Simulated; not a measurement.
Single-point calculation, with input and output: COS

- system: COS
- method: RKS r2SCAN-D4/def2-TZVPPD

The input adds 4 ghost centres (basis functions without nuclei or electrons, not drawn) at the places of a partner molecule, so the energy is that in the basis of the pair. The geometry: rigid move from PBE0-D4/def2-TZVP.

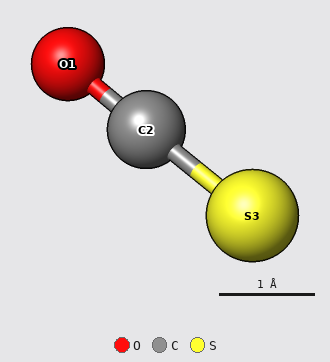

Figure 1. The input geometry (ball-and-stick view, seen at an oblique angle; atoms are numbered from 1 in the order of the input). Bond lengths as drawn: C–O 1.15 Å and C–S 1.56 Å.

**The input**
```yaml
crystal:
  periodic: [false, false, false]
  atoms:
    - {symbol: O, position_ang: [0.754351, 0.993718, 3.621853]}
    - {symbol: C, position_ang: [0.027797, 0.118029, 3.799427]}
    - {symbol: S, position_ang: [-0.950513, -1.059833, 4.089662]}
basis:
  gaussian:
    orbitals: "def2-TZVPPD.json"
    ghost_atoms:
      - {symbol: N, position_ang: [-0.003007, -0.030498, -1.207389]}
      - {symbol: H, position_ang: [-0.888304, 0.192275, -1.645410]}
      - {symbol: H, position_ang: [0.649311, 0.700454, -1.463435]}
      - {symbol: H, position_ang: [0.329039, -0.888965, -1.629220]}
hamiltonian: {xc: r2scan, dispersion: d4}
```

Machine: 4 threads of Intel Xeon, 15 GiB of memory available, shared host.

Launched with:
```bash
dft run in.yaml --threads 4 --pin off --events-out ev --progress --plain --max-ram 9574MiB
```

**The program's output**
```
Functional definition: r2SCAN
  name "r2SCAN"
  cite "Furness, Kaplan, Ning, Perdew & Sun, J. Phys. Chem. Lett. 11, 8208 (2020) doi:10.1021/acs.jpclett.0c02405"
  cite "Furness, Kaplan, Ning, Perdew & Sun, J. Phys. Chem. Lett. 11, 9248 (2020) doi:10.1021/acs.jpclett.0c03077"
  parent r2scan
  parameter k0 = 0.174
  parameter k1 = 0.065
  parameter a1 = 4.9479
  exchange = r2scan_x(k0 = k0, k1 = k1, a1 = a1)
  correlation = r2scan_c
1009 factors; their error is unknown
mean field evaluation 1: about -13913.6774 eV, gradient 5.3e1 eV
mean field evaluation 2: about -13877.8006 eV, gradient 1.3e2 eV
mean field evaluation 4: about -13918.5093 eV, gradient 1.8e1 eV
mean field evaluation 8: about -13919.2262 eV, gradient 1.6e-1 eV
mean field evaluation 16: about -13919.2158 eV, gradient 5.3e-5 eV
mean field -13919.21581649 eV, -511.5217464725 hartree, gradient 5.3e-5 eV, S^2 0.000000; 0 other end points of the search recorded, 0 dependent functions left out
reference -13919.21583394 eV, -511.5217471139 hartree; 15, 15 occupied and 201, 201 virtual orbitals, 1009 factors
Total energy: -13919.22600069 eV, -511.5221207351 hartree
```

**Key numbers**

| quantity | value |
| --- | --- |
| outcome | converged |
| total energy | −13919.2260 eV |
| mean-field energy | −13919.2158 eV |
| dispersion energy | −0.0102 eV |
| SCF solution under orbital rotations | stable |
| wall time | 0.95 s (CPU time 3.1 s) |
| peak memory | 0.43 GiB |
